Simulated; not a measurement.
# How the atoms of PtTe₂ vibrate

Moncheite (PtTe₂), trigonal, space group P3̄m1 (No. 164), with a = 4.053 Å and c = 5.092 Å. The arrows show how the atoms move in three of the vibrations at the zone centre; half a period later all arrows turn round. Modes computed with PBE+D3(BJ) by linear response, at the computed lattice constants.

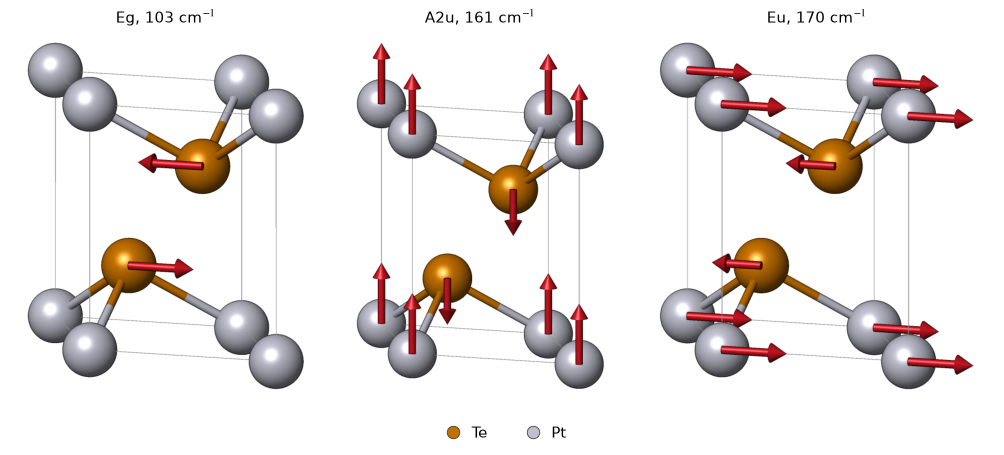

The Eg mode at 103 cm⁻¹ is twofold, so the motion can also point elsewhere; in it only Te atoms move. The A2u mode at 161 cm⁻¹: Pt has 57 % of the kinetic energy. The Eu mode at 170 cm⁻¹ is twofold, so the motion can also point elsewhere; in it Pt has 57 % of the kinetic energy.

Run time: 77 s on 4 threads of Intel Xeon 6975P-C (Granite Rapids), shared host (DFPT phonons, PBE+D3(BJ), Te2Pt, 3 atoms, k-mesh 15×15×10, cutoff 420 eV).
